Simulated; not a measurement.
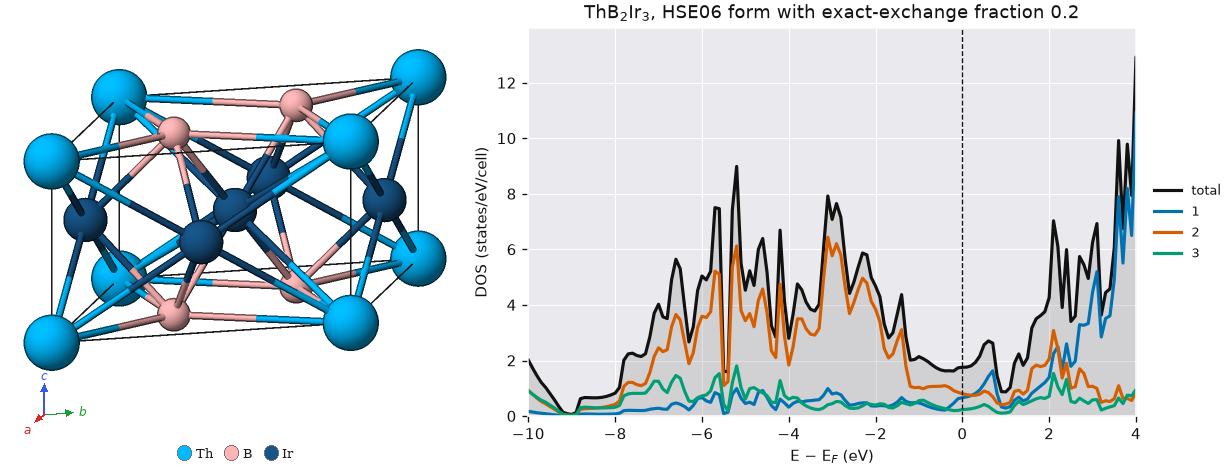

Density of states, beside the structure. Energies are counted from the Fermi level. The partial curves are projected on Löwdin-orthogonalised atomic shells.

System: ThB2Ir3, space group P6/mmm, 6 atoms in the cell, ThB2Ir3 type; a = 5.45 Å, b = 5.45 Å, c = 3.22 Å, α = 90.00°, β = 90.00°, γ = 120.00°.

Computed with an electronic-structure code: DFT HSE06 form with exact-exchange fraction 0.2, scalar-relativistic, plane waves, PAW, no spin polarisation, 4×4×6 k mesh, 420 eV cutoff, Gaussian smearing of 0.05 eV.

Assign each number in the legend. The candidates: B, Ir, Th.

Answer. 1 is Th; 2 is Ir; 3 is B.

Metal or insulator, and how many states lie at the Fermi level?

Answer. It is a metal. The density of states at the Fermi level is about 1.7 per eV and cell (mean within 0.25 eV), or 0.29 per atom.

Spin-orbit coupling is left out, which matters for Th and Ir.

The run behind this (6 atoms in its input) needed 13 s of wall time on 8 threads of Arm Neoverse V2, with a peak memory of 2.1 GiB. The host was shared, and the program was a development build.
